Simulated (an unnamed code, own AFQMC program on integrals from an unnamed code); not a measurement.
# Se2+ (quartet): quantum Monte Carlo beside coupled cluster at distance Se1–Se2 = 2.867 Å, cc-pVDZ

Aim: compute Se2+ (quartet) with auxiliary-field quantum Monte Carlo on the same integrals as coupled cluster, and set the energies side by side.

Method: cc-pVDZ, frozen cores; program: unnamed code, Gaussian basis, and an in-house AFQMC program on its integrals; all values are calculated.

The runs, in order: PBE (unrestricted); r2SCAN (unrestricted); PBE0 (unrestricted); B3LYP (unrestricted); wB97M-V (unrestricted); B2PLYP (unrestricted); CCSD(T) on UHF; CCSDT(Q) on UHF; Phaseless AFQMC, CISD trial on UHF; Phaseless AFQMC, CID trial on UHF.

8 further runs of the same task are left out: 8 that didn't finish. Runs told in other sessions of the task aren't counted.

## (1) The system

The geometry derives from a PBE0/def2-TZVP stationary point (not a proven minimum). One bond is set to the value named and the two fragments are kept rigid. No spin-orbit coupling is included. The filled d shell of Se may be among the frozen orbitals whatever the setting's name suggests.

2 atoms, charge 1, spin multiplicity 4.

Atoms are counted from 1 here; the program's logs count them from 0.

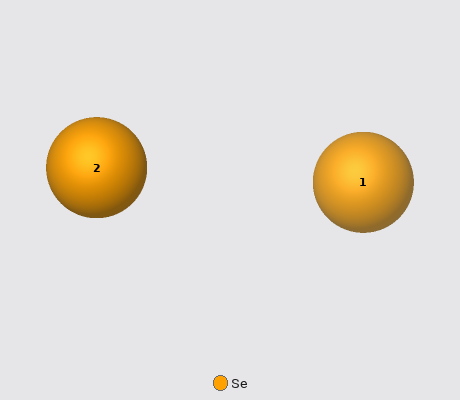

The geometry (selenium orange); atoms are numbered from 1 in the order of the file.

## (2) PBE (unrestricted)

File in.yaml:

```yaml
crystal:
  periodic: [false, false, false]
  atoms:
    - {symbol: Se, position_ang: [0.000000, 0.000000, 0.000000]}
    - {symbol: Se, position_ang: [0.000000, 0.000000, 2.867000]}
basis:
  gaussian: {orbitals: cc-pVDZ}
total_charge: 1
magnetization: {spin_polarized: true, initial_magnetization: 3}
hamiltonian: {xc: {name: PBE}}
output: {orbitals: {seedname: orbitals}}
```

The run is started by

```
$ dft run in.yaml --threads 1 --pin off --events-out ev --progress --plain --max-ram 1382MiB
```

Standard output:

```text
Functional definition: PBE
  name "PBE"
  cite "Perdew, Burke & Ernzerhof, Phys. Rev. Lett. 77, 3865 (1996) doi:10.1103/PhysRevLett.77.3865"
  parent pbe
  parameter kappa = 0.804
  parameter beta = 0.06672455060314922
  exchange = pbe_x(kappa = kappa, mu = beta*pi^2/3)
  correlation = pbe_c(beta = beta)
660 factors; integrals over basis functions are off by at most 8.6e-4 eV
mean field evaluation 1: about -130666.7499 eV, gradient 7.0e0 eV
mean field evaluation 2: about -130666.9276 eV, gradient 5.6e0 eV
mean field evaluation 4: about -130667.1126 eV, gradient 2.8e-1 eV
mean field evaluation 8: about -130667.1131 eV, gradient 1.1e-3 eV
mean field evaluation 16: about -130666.1734 eV, gradient 1.2e0 eV
mean field evaluation 32: about -130667.1130 eV, gradient 3.3e-2 eV
mean field evaluation 64: about -130666.2889 eV, gradient 4.9e0 eV
mean field -130667.11306095 eV, -4801.9278356394 hartree, gradient 7.5e-7 eV, S^2 3.752731; 9 other end points of the search recorded, 0 dependent functions left out
reference -130667.11308466 eV, -4801.9278365108 hartree; 35, 32 occupied and 19, 22 virtual orbitals, 660 factors
Total energy: -130667.11308466 eV, -4801.9278365108 hartree
```

Run time: 2.2 s. Hardware: 1 thread of Intel Xeon 6975P-C (Granite Rapids), shared host.

From the report: ⟨S²⟩ of the determinant 3.753 (pure quartet: 3.75).

## (3) r2SCAN (unrestricted)

in.yaml, as its differences from that of step 2:

```diff
@@ -9,3 +9,2 @@
 magnetization: {spin_polarized: true, initial_magnetization: 3}
-hamiltonian: {xc: {name: PBE}}
-output: {orbitals: {seedname: orbitals}}
+hamiltonian: {xc: {name: r2SCAN}}
```

Same command.

Standard output, cut to the lines that bear on the results:

```text
Functional definition: r2SCAN
  name "r2SCAN"
  cite "Furness, Kaplan, Ning, Perdew & Sun, J. Phys. Chem. Lett. 11, 8208 (2020) doi:10.1021/acs.jpclett.0c02405"
  cite "Furness, Kaplan, Ning, Perdew & Sun, J. Phys. Chem. Lett. 11, 9248 (2020) doi:10.1021/acs.jpclett.0c03077"
  parent r2scan
[...]
660 factors; integrals over basis functions are off by at most 8.6e-4 eV
[...]
mean field -130685.71097663 eV, -4802.6112964346 hartree, gradient 7.0e-6 eV, S^2 3.756555; 10 other end points of the search recorded, 0 dependent functions left out
reference -130685.71098415 eV, -4802.6112967112 hartree; 35, 32 occupied and 19, 22 virtual orbitals, 660 factors
Total energy: -130685.71098415 eV, -4802.6112967112 hartree
```

It took 7 s on 1 thread of Intel Xeon 6975P-C (Granite Rapids), shared host.

From the report: ⟨S²⟩ of the determinant 3.757 (pure quartet: 3.75).

## (4) PBE0 (unrestricted)

in.yaml, as its differences from that of step 3:

```diff
@@ -9,2 +9,3 @@
 magnetization: {spin_polarized: true, initial_magnetization: 3}
-hamiltonian: {xc: {name: r2SCAN}}
+hamiltonian: {xc: {name: PBE0}}
+output: {orbitals: {seedname: orbitals}}
```

Launched as before.

Standard output, cut to the lines that bear on the results:

```text
Functional definition: PBE0
  name "PBE0"
  cite "Adamo & Barone, J. Chem. Phys. 110, 6158 (1999) doi:10.1063/1.478522"
  cite "Perdew, Burke & Ernzerhof, Phys. Rev. Lett. 77, 3865 (1996) doi:10.1103/PhysRevLett.77.3865"
  parent pbe
[...]
660 factors; integrals over basis functions are off by at most 8.6e-4 eV
[...]
mean field -130670.79884553 eV, -4802.0632857248 hartree, gradient 5.7e-7 eV, S^2 3.755478; 3 other end points of the search recorded, 0 dependent functions left out
reference -130670.79886319 eV, -4802.0632863736 hartree; 35, 32 occupied and 19, 22 virtual orbitals, 660 factors
Total energy: -130670.79886319 eV, -4802.0632863736 hartree
```

Run time: 1.8 s. Hardware: 1 thread of Intel Xeon 6975P-C (Granite Rapids), shared host.

From the report: ⟨S²⟩ of the determinant 3.755 (pure quartet: 3.75).

## (5) B3LYP (unrestricted)

in.yaml, as its differences from that of step 4:

```diff
@@ -9,3 +9,2 @@
 magnetization: {spin_polarized: true, initial_magnetization: 3}
-hamiltonian: {xc: {name: PBE0}}
-output: {orbitals: {seedname: orbitals}}
+hamiltonian: {xc: {name: B3LYP}}
```

The command is unchanged.

Standard output, cut to the lines that bear on the results:

```text
Functional definition: B3LYP
  name "B3LYP"
  cite "Stephens, Devlin, Chabalowski & Frisch, J. Phys. Chem. 98, 11623 (1994) doi:10.1021/j100096a001"
  cite "Becke, Phys. Rev. A 38, 3098 (1988) doi:10.1103/PhysRevA.38.3098"
  cite "Lee, Yang & Parr, Phys. Rev. B 37, 785 (1988) doi:10.1103/PhysRevB.37.785"
  cite "Vosko, Wilk & Nusair, Can. J. Phys. 58, 1200 (1980) doi:10.1139/p80-159"
[...]
660 factors; integrals over basis functions are off by at most 8.6e-4 eV
[...]
mean field -130688.38762166 eV, -4802.7096613254 hartree, gradient 2.0e-6 eV, S^2 3.754120; 4 other end points of the search recorded, 0 dependent functions left out
reference -130688.38779885 eV, -4802.7096678369 hartree; 35, 32 occupied and 19, 22 virtual orbitals, 660 factors
Total energy: -130688.38779885 eV, -4802.7096678369 hartree
```

It took 2.3 s on 1 thread of Intel Xeon 6975P-C (Granite Rapids), shared host.

From the report: ⟨S²⟩ of the determinant 3.754 (pure quartet: 3.75).

## (6) wB97M-V (unrestricted)

in.yaml, as its differences from that of step 5:

```diff
@@ -9,2 +9,3 @@
 magnetization: {spin_polarized: true, initial_magnetization: 3}
-hamiltonian: {xc: {name: B3LYP}}
+hamiltonian: {xc: {name: wB97M-V}}
+output: {orbitals: {seedname: orbitals}}
```

Launched as before.

Standard output, cut to the lines that bear on the results:

```text
Functional definition: wB97M-V
  name "wB97M-V"
  cite "Mardirossian & Head-Gordon, J. Chem. Phys. 144, 214110 (2016) doi:10.1063/1.4952647"
  cite "Becke, J. Chem. Phys. 107, 8554 (1997) doi:10.1063/1.475007"
  cite "Vydrov & Van Voorhis, J. Chem. Phys. 133, 244103 (2010) doi:10.1063/1.3521275"
  # Of w^i u^j: cxij and so on, Table III.
[...]
  gx(w, u) = 1 - cx + cx01*u + cx10*w
  gss(w, u) = css00 + css04*u^4 + css10*w + css20*w^2 + css43*w^4*u^3
  gos(w, u) = cos00 + cos10*w + (cos20 + cos21*u)*w^2 + (cos60 + cos61*u)*w^6
[...]
      + integral(e_c_pw_mod_opposite_spin*gos(b97_w_opposite, b97_u_opposite)) + vv10(b, c)
660 factors; integrals over basis functions are off by at most 8.6e-4 eV
138 factors; integrals over basis functions are off by at most 7.5e-6 eV
[...]
mean field -130678.81239696 eV, -4802.3577783079 hartree, gradient 8.1e-6 eV, S^2 3.787541; 8 other end points of the search recorded, 0 dependent functions left out
reference -130678.81242482 eV, -4802.3577793317 hartree; 35, 32 occupied and 19, 22 virtual orbitals, 660 factors
Total energy: -130678.81242482 eV, -4802.3577793317 hartree
```

It took 20 s on 1 thread of Intel Xeon 6975P-C (Granite Rapids), shared host; peak memory 0.3 GiB.

From the report: ⟨S²⟩ of the determinant 3.788 (pure quartet: 3.75).

## (7) B2PLYP (unrestricted)

in.yaml, as its differences from that of step 6:

```diff
@@ -9,3 +9,3 @@
 magnetization: {spin_polarized: true, initial_magnetization: 3}
-hamiltonian: {xc: {name: wB97M-V}}
-output: {orbitals: {seedname: orbitals}}
+hamiltonian: {xc: {name: B2PLYP}}
+correlation: {electrons: outside_noble_gas}
```

The command is unchanged.

Standard output, cut to the lines that bear on the results:

```text
Functional definition: B2PLYP
  name "B2PLYP"
  cite "Grimme, J. Chem. Phys. 124, 034108 (2006) doi:10.1063/1.2148954"
  cite "Becke, Phys. Rev. A 38, 3098 (1988) doi:10.1103/PhysRevA.38.3098"
  cite "Lee, Yang & Parr, Phys. Rev. B 37, 785 (1988) doi:10.1103/PhysRevB.37.785"
[...]
660 factors; integrals over basis functions are off by at most 8.6e-4 eV
[...]
mean field -130661.70506116 eV, -4801.7290953130 hartree, gradient 3.2e-6 eV, S^2 4.047270; 14 other end points of the search recorded, 0 dependent functions left out
28 core orbitals not correlated: weight in the atoms' cores, before any rotation towards them, 1.000 or more for the frozen orbitals, at most 0.000 for the correlated occupied ones
reference -130661.70517495 eV, -4801.7290994946 hartree; 7, 4 occupied and 19, 22 virtual orbitals, 660 factors
second order -5.51468204 eV of doubles, -0.00000000 eV of singles
Total energy: -130663.19413910 eV, -4801.7838179178 hartree
```

Run time: 9 s. Hardware: 1 thread of Intel Xeon 6975P-C (Granite Rapids), shared host.

From the report: ⟨S²⟩ of the determinant 4.047 (pure quartet: 3.75).

## (8) CCSD(T) on UHF

in.yaml, as its differences from that of step 7:

```diff
@@ -9,3 +9,2 @@
 magnetization: {spin_polarized: true, initial_magnetization: 3}
-hamiltonian: {xc: {name: B2PLYP}}
-correlation: {electrons: outside_noble_gas}
+correlation: {method: ccsd_t, electrons: outside_noble_gas, hamiltonian_folder: ham}
```

Same command.

Standard output, cut to the lines that bear on the results:

```text
Functional definition: HF
  name "HF"
  cite "Fock, Z. Phys. 61, 126 (1930) doi:10.1007/BF01340294"
  parent pbe
[...]
660 factors; integrals over basis functions are off by at most 8.6e-4 eV
[...]
mean field -130595.16453190 eV, -4799.2837759655 hartree, gradient 1.3e-6 eV, S^2 4.413222; 25 other end points of the search recorded, 0 dependent functions left out
determinant -130595.16453190 eV, -4799.2837759655 hartree, with singles and doubles -130600.12733174 eV, -4799.4661554956 hartree
determinant -130595.11679318 eV, -4799.2820215999 hartree, with singles and doubles -130600.21490771 eV, -4799.4693738533 hartree
determinant -130595.03795706 eV, -4799.2791244257 hartree, with singles and doubles -130599.74060459 eV, -4799.4519435350 hartree
determinant -130594.93701956 eV, -4799.2754150411 hartree, with singles and doubles -130600.16495794 eV, -4799.4675382329 hartree
[...]
determinant -130594.93701956 eV, -4799.2754150411 hartree, with singles and doubles -130600.21846621 eV, -4799.4695046256 hartree
determinant -130594.61176398 eV, -4799.2634621190 hartree, with singles and doubles -130600.24510063 eV, -4799.4704834224 hartree
determinant -130594.26044854 eV, -4799.2505515147 hartree, with singles and doubles -130600.28708031 eV, -4799.4720261473 hartree
28 core orbitals not correlated: weight in the atoms' cores, before any rotation towards them, 1.000 or more for the frozen orbitals, at most 0.000 for the correlated occupied ones
reference -130594.26044854 eV, -4799.2505515147 hartree; 7, 4 occupied and 19, 22 virtual orbitals, 660 factors
second order -5.30791334 eV of doubles, -0.00000000 eV of singles
cycle   1  -5.48957904 eV  change    -1.0e0 eV  update   9.3e-2
[...]
cycle  14  -6.02662960 eV  change    2.4e-6 eV  update   1.2e-6
perturbative correction -0.35347266 eV, -0.0129898807 hartree
WARN: these amplitudes may be one of several solutions (largest doubles amplitude 0.18, level shift 3.79 eV)
Total energy: -130600.64055080 eV, -4799.4850159482 hartree
```

It took 31 s on 1 thread of Intel Xeon 6975P-C (Granite Rapids), shared host.

From the report: ⟨S²⟩ of the determinant 3.775 (pure quartet: 3.75); correlation -6.3801 eV; T1 0.017; largest double amplitude 0.18. The report flags that the cluster equations may have other roots.

This run also writes the integrals to the folder ham.

[end of part 1 of 2]
